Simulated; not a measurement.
# As_C in C (Fd-3m), charge −1, part 2 of 2

How does the lattice of C (Fd-3m) respond to As_C at charge −1, and which states lie at the filling edge? The model is a cell of 128 host atoms with 1 C taken out and 1 As put in.

Plane-wave PAW DFT, PBEsol; relaxation and single points of a defect supercell at fixed charge in a uniform background.

So far: The structure; Relaxation, PBEsol.

### Step 3. Single point on the relaxed structure

Level of this step: plane-wave PAW DFT, PBEsol; single point of a charged defect supercell on the structure relaxed with PBEsol; PAW set soft_1.

Defect states can disperse in a cell of this size, so the energy is taken again at a 2×2×2 shifted mesh, on the relaxed structure. This run also reports how far each state near the gap is spread.

The sampling is now a 2×2×2 shifted mesh.

File qm1.point/input.yaml:

```yaml
crystal:
  checkpoint: "../qm1.relax.run"
  host: checkpoint
total_charge: -1
basis:
  ecutwfc: 420
  xc_grid: 2
hamiltonian:
  xc: pbesol
  pseudopotentials: { kind: paw, paw: { folder: soft_1 }, xc_functional: pbe }
kpoints:
  mp_grid: { grid: [2, 2, 2], shift: [0.5, 0.5, 0.5] }
scf:
  occupations: { method: fermi_dirac, width: 0.01 }
  max_iter: 80
output:
  forces: true
  eigenvalues: true
  charged_corrections:
    epsilon: 5.87
    static_epsilon: 5.87
    defect_position: [0.5, 0.5, 0.5]
  eigenstates: { localisation: true }
  populations: true
  band_densities: [{ bands: [v1, v1] }, { bands: [c1, c1] }]
  write_density: true
  write_potential: true
  volumetric_format: npy
  elf: true
checkpoint:
  read: "../qm1.relax.run"
  write: "../qm1.point.run"
  compress: false
  write_wavefunctions: false
  write_every: 100000
```

Started as:

```sh
$ dft run input.yaml --threads 4 --pin off --max-ram 7536MiB --backend cpu --events-out ev --progress --plain --runs-dir out
```

Numbers of over 12 decimals in the logs are rounded to 6 here.

The program printed:

```text
[...]
Warning: the atoms were moved onto the symmetric positions of the space group found under crystal.symmetry.tolerance 1.0e-5 (fractional; [...]
Warning: checkpoint.read: the run can stay near the saved state's solution: 109 site(s) moved relative to the saved geometry (max |Δs| = 6.510e-6 fractional); [...]
crystal.checkpoint: the structure is that of <dir>, a `relax` run, at its step 11: its result, under pbesol at a charge of -1 e; 128 atoms read, 0 with a starting moment; crystal.structure_sha256 for this input is
[...]
Crystal: 128 atoms, lattice volume = 718.100 Å³
Basis set: ecut = 420 eV, 14163 PW (Γ), exchange–correlation on 144×144×144 points (8 copies of the dense FFT grid, shifted against one another)
Bands: 390, of which v1, the nominal top of the filled ones, is band 262 counted from 1 (261 counted from 0)
Symmetry: 2 space group operations
[...]
k-points: 3 of 8 (time reversal used)
[...]
iter 1 solved again at ethr=4.34e-5 eV; its pass at ethr=3.10e-3 eV (dr2=2.27e-1 eV) is discarded
[...]
SCF iter   8: F=-36111.548428 eV  HF=-36111.548428 eV  |F-HF|=2.11e-10  |Δ(HF+E_count)|=   1.26e-9  Δρ=7.66e-7  dr2=3.18e-9  ethr=1.91e-11  ⟨swp⟩=7.3  Hψ=5201  notcnv=0
SCF 1 converged in 8 iterations: F = -36111.548428 eV  dr2 = 3.18e-9
[...]
SCF converged after 8 iterations
Free energy (F): -36111.548428 eV
[...]
Internal energy: -36111.548414 eV  (E = F + TS)
E sigma→0 (E₀):  -36111.548421 eV
Entropy (-TS):   -0.000015 eV (-0.000 meV/atom)
Fermi energy:    17.966523 eV
[...]
--- Forces (eV/Å), atoms counted from 1 ---
  atom   1  C      0.10357990     0.10357990     0.10330733
  atom   2  C     -0.05791046    -0.05791046    -0.05860563
  [... 51 atoms left out ...]
  atom  54  C     -0.69580632     0.09473279     0.09059410
  [... 22 atoms left out ...]
  atom  77  C     -0.32801687     0.39315486    -0.32789314
  atom  78  C      0.09473279    -0.69580632     0.09059410
  [... 4 atoms left out ...]
  atom  83  C     -0.32539018    -0.32539018     0.39374497
  atom  84  C      0.08662581     0.08662581    -0.68757096
  atom  85  As     0.72505755     0.72505755     0.71535219
  atom  86  C     -0.01394140    -0.01394140    -0.01365842
  atom  87  C     -0.03334761    -0.03334761     0.10821384
  [... 5 atoms left out ...]
  atom  93  C     -0.03395782     0.10619562    -0.03443580
  [... 23 atoms left out ...]
  atom 117  C      0.10619562    -0.03395782    -0.03443580
  [... 11 atoms left out ...]
  max |Σ_I F_I| component: 1.01e-5 eV/Å
--- Charged-cell corrections in eV (Makov–Payne, q = -1.000 e, ε = 5.870) ---
[...]
E_corr1          = +0.395605  (monopole, q²α_M/2εL)
[...]
--- Band table (eV) ---
[...]
[... further k-points left out ...]
--- Löwdin populations: 128 sites ---
  site symbol       q [e]
     0      C      3.9933
     1      C      3.9966
  [... 51 atoms left out ...]
    53      C      4.1833
  [... 22 atoms left out ...]
    76      C      4.0086
    77      C      4.1833
  [... 4 atoms left out ...]
    82      C      4.0086
    83      C      4.1833
    84     As     13.8523
    85      C      4.2115
    86      C      3.9989
  [... 5 atoms left out ...]
    92      C      3.9989
  [... 23 atoms left out ...]
   116      C      3.9989
  [... 11 atoms left out ...]
  spilling = 0.003535 (of n_electrons = 524.000000)
--- Band densities, each state counted as filled ---
  window                                       electrons  max residual (eV)  cut levels
  bands: [v1, v1]                               2.000000             3.2e-9           0
  bands: [c1, c1]                               2.000000             4.6e-4           1
```

Wall time 1.7 min (4 threads of Arm Neoverse V1, shared host); peak memory 4.1 GiB.

The column dr2 measures how far the density is from self-consistency, as an energy; F and HF (Harris–Foulkes) agree once it is small.

Under PBEsol at a 2×2×2 shifted mesh the largest force component on this structure is 0.73 eV/Å, so it isn't at rest in these settings.

States next to the filling edge at the first k-point, on the run's own zero (eigenstates.tsv). The participation number counts the atoms that a state is spread over, of 128; bands count from 0.

```
spin  band  energy (eV)  occupation  participation  largest share on  share
both   256       12.586        2.00          105.3               C84   0.03
both   257       12.586        2.00          105.2               C54   0.02
both   258       13.111        2.00          116.0               C86   0.02
both   259       13.579        2.00          123.9               C84   0.01
both   260       13.579        2.00          123.9               C54   0.01
both   261       17.800        2.00           36.6              As85   0.11
both   262       18.202        0.00          100.4              As85   0.04
both   263       18.202        0.00          100.4              As85   0.04
both   264       18.267        0.00          121.4                C4   0.01
both   265       18.267        0.00          121.4               C56   0.01
both   266       18.273        0.00          120.8               C86   0.02
```

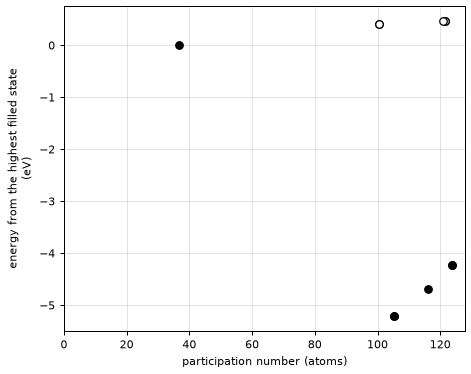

States next to the filling edge at the first k-point: energy against spread. Filled marks are occupied, open marks empty.

Under PBEsol at the first k-point of a 2×2×2 shifted mesh, the highest filled state is spread over 37 of 128 atoms, and the lowest empty one, 0.40 eV above it, is spread over 100 of 128 atoms.

Valence electrons by atom (Löwdin), nearest atoms first, with the excess over far atoms of the same element, which can also hold differences between inequivalent host sites (the log counts sites from 0):

```
atom  distance from the centre (Å)  electrons  excess
As85                          0.12     13.852       -
 C86                          1.69      4.211   0.217
 C84                          1.81      4.183   0.188
 C78                          1.81      4.183   0.188
 C54                          1.82      4.183   0.188
C117                          2.54      3.999   0.004
 C93                          2.55      3.999   0.004
 C83                          2.55      4.009   0.014
```

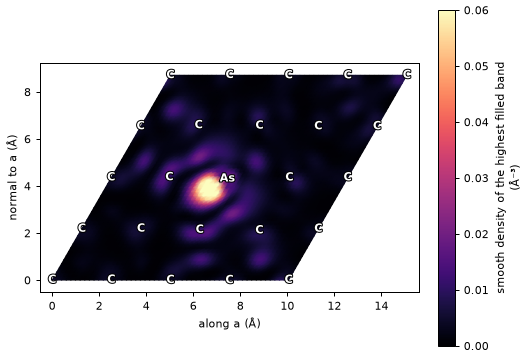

Smooth density of the highest filled band in the ac plane at fractional y = 0.500, through the centre, with atoms of C and As within 0.45 Å of it.

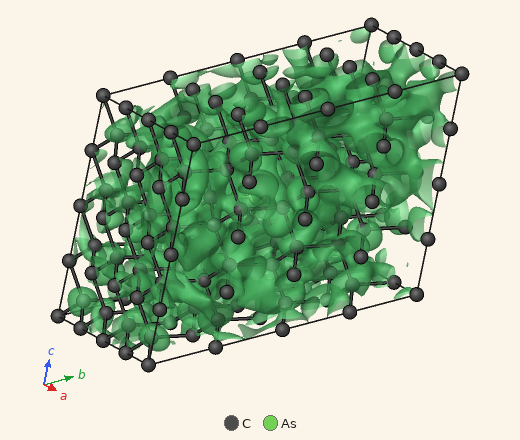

Surface of smooth density of the highest filled band = 0.0024 Å⁻³, which holds about 70 % of the integral of its size. Bonds to atoms that aren't drawn are left out.

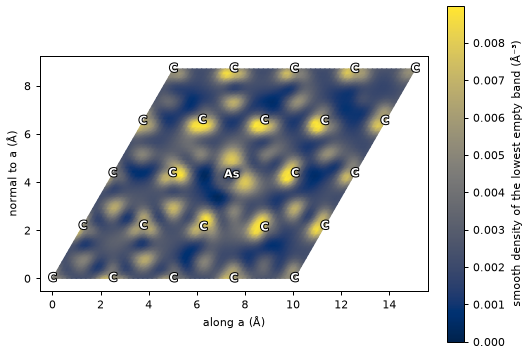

Smooth density of the lowest empty band in the ac plane at fractional y = 0.500, through the centre, with atoms of C and As within 0.45 Å of it.

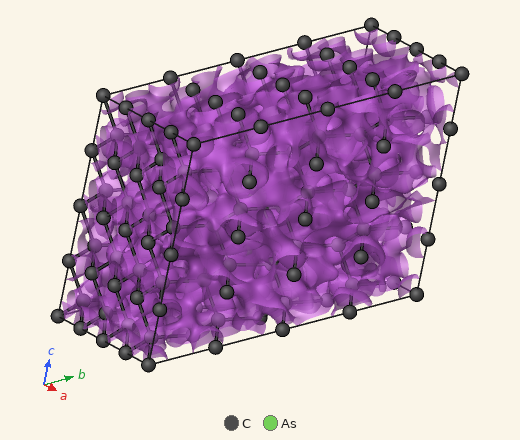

Surface of smooth density of the lowest empty band = 0.0024 Å⁻³, which holds about 70 % of the integral of its size. Bonds to atoms that aren't drawn are left out.

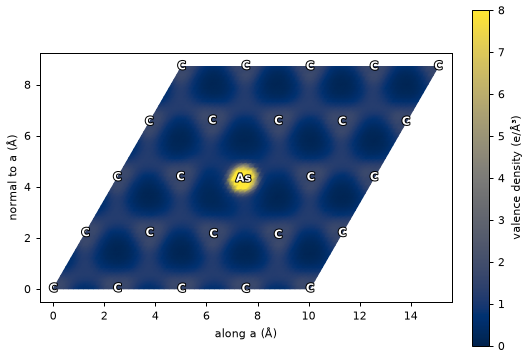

Valence density in the ac plane at fractional y = 0.500, through the centre, with atoms of C and As within 0.45 Å of it. It is the smooth field of the valence electrons, not physical close to the nuclei.

From the caveats of place-levels on the PBEsol run of this state at a 2×2×2 shifted mesh, each cut to its opening words:

- charge −1: it parts from the run at its places by a charge that spreads by about 2.4 Å along one vector (1.4 Å or more is wide), by its potential at epsilon 5.87, taken [...]

### Step 4. Summary of results

```
charge                                                                 : −1
total moment                                                           : none, the run has no spin polarisation
energy gained in the first finished relaxation of this state as set up : 12.17 eV, from the randomly displaced start
largest displacement from the ideal sites                              : 0.28 Å
neighbours of As85                                                     : C 1.78, C 1.78, C 1.78, C 1.82, C 2.45, C 2.45, C 2.45 Å
move of As85 off its site                                              : 0.13 Å
highest filled state at the first k-point                              : spread over 37 of 128 atoms
lowest empty state at the first k-point                                : 0.40 eV above it, spread over 100 of 128 atoms
```

At charge −1 the cell relaxes by 12.17 eV from its start (a figure that depends in part on that start) in its first finished relaxation; after the last one (PBEsol) atoms stand up to 0.28 Å from the ideal sites; at the first k-point the highest filled state is spread over 37 of 128 atoms and the lowest empty one lies 0.40 eV above it. place-levels (PBEsol) holds charge −1 at 2 μB (lowest) and 0 μB (0.04 eV over the lowest), and puts (0/−1) at 4.05 eV (with band filling) above the valence top, with a gap of 4.02 eV. The energy fell by 12.170 eV from the randomly displaced start; against the sites as typed, C54 ends farthest off, by 0.28 Å, once the mean shift is taken out. What this leaves open: PBEsol makes the gap too small and tends to spread out bound carriers; force components of up to 0.73 eV/Å remain in a run at the final settings.

[Logs are printed without paths, hosts, clocks, repeated set-up lines and the standing remarks that a program may print on its own settings, such as how far it seeks lower states.]

[Hosts, paths, dates, database ids (printed as entryN), source tags and the programs' standing remarks are cut or masked in the printed files.]

[A defect's name tells the site on which it was built; relaxed atoms can leave that site.]

[For some hosts the program warned that the k-mesh of the response run may be too coarse for force constants and the static dielectric constant; such warnings are not shown here.]
